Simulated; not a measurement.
The system is EuNi2Ge2, space group I4/mmm.

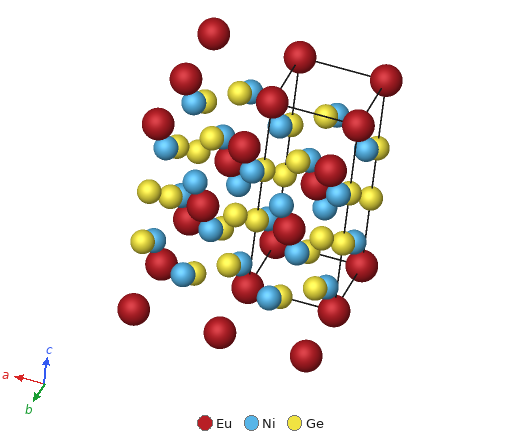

The structure (europium red, nickel blue, germanium yellow). 2×2×1 conventional cells are drawn. Some periodic images of atoms are drawn too.

It takes space group I4/mmm (No. 139, tetragonal). Conventional cell: a = 4.106 Å, b = 4.106 Å, c = 10.049 Å, α = 90.00°, β = 90.00°, γ = 90.00°. Eu has 8 Ge at 3.21 Å and 8 Ni at 3.24 Å nearest. Nearest to Ni lie 4 Ge at 2.35 Å and 4 Ni at 2.90 Å and 4 Eu at 3.24 Å. Ge has 4 Ni at 2.35 Å and 1 Ge at 2.72 Å and 4 Eu at 3.21 Å nearest. Farther neighbours are not listed.

```xyz
5
Lattice="-2.0531 2.0531 5.0246 2.0531 -2.0531 5.0246 2.0531 2.0531 -5.0246" Properties=species:S:1:pos:R:3 pbc="T T T"
Eu    0.0000    0.0000    0.0000
Ni    2.0531    0.0000    2.5123
Ni    0.0000    2.0531    2.5123
Ge    0.0000    0.0000    6.3840
Ge    0.0000    0.0000    3.6652
```

Computed with an electronic-structure code: LDA with U = 3.6 eV on Eu f; plane-wave spin-polarised DFT, collinear, default PAW files, self-consistent single point. Run with cutoff 420 eV, 12×12×12 k-mesh, Fermi-Dirac occupations, smearing width 0.1 eV, initial order ferro +++, supercell matrix ([1, 0, 0], [0, 1, 0], [0, 0, 1]), start orbitals atoms, PAW set soft 2, starting moments 7 1 1 0 0 μB. The run is spin-polarised. Functional: LDA with U = 3.6 eV on Eu f. The cell is a computed entry of a database, at its computed volume; whether it is the phase that this substance takes at low temperature was not checked, so the results belong to this structure alone. The 4f shell is half filled, so it carries no orbital moment to first order.

**Question.** What does the calculation give for the site moment?

By Hund's rule a half-filled 4f shell holds seven parallel spins, so Eu carries about 7 μB. The site moments add up to 6.85 μB, near the cell's 7.07 μB; the rest lies between the atoms. Symmetry leaves 3 kinds of site among the 5 atoms, and equivalent atoms carry values of equal size. Of the site moment by atom, the largest in size is 6.81 μB, on Eu1.

Site moment by atom:

```tsv
atom	site moment (μB)
Eu1	6.81
Ni2	0.02
Ni3	0.02
Ge4	0.00
Ge5	0.00
```

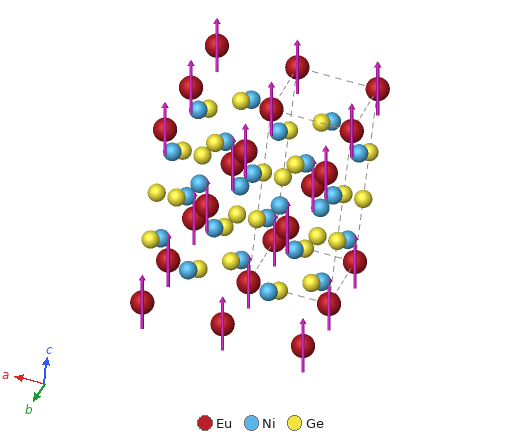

Site moment as arrows, the longest 6.81 μB. Up and down stand for the sign. Arrows give size and sign along the axis of quantisation, drawn up and down the page. 2×2×1 conventional cells are drawn.

Cost of the run (SCF, LDA+U, spin-polarised, EuNi2Ge2, 5 atoms, k-mesh 12×12×12, cutoff 420 eV): 75 s of wall time on 4 threads of Arm Neoverse V2, shared host.

[Logs and program files are shortened in this print: banners, set-up blocks, solver, clock and traceback lines can be left out without a mark of their own.]

[Logs are printed without paths, hosts, clocks, repeated set-up lines and the standing remarks that a program may print on its own settings, such as how far it seeks lower states.]

[Hosts, paths, dates, database ids (printed as entryN), source tags and the programs' standing remarks are cut or masked in the printed files.]

[Where a cell is said to come from a database of computed structures, the database is the Materials Project.]
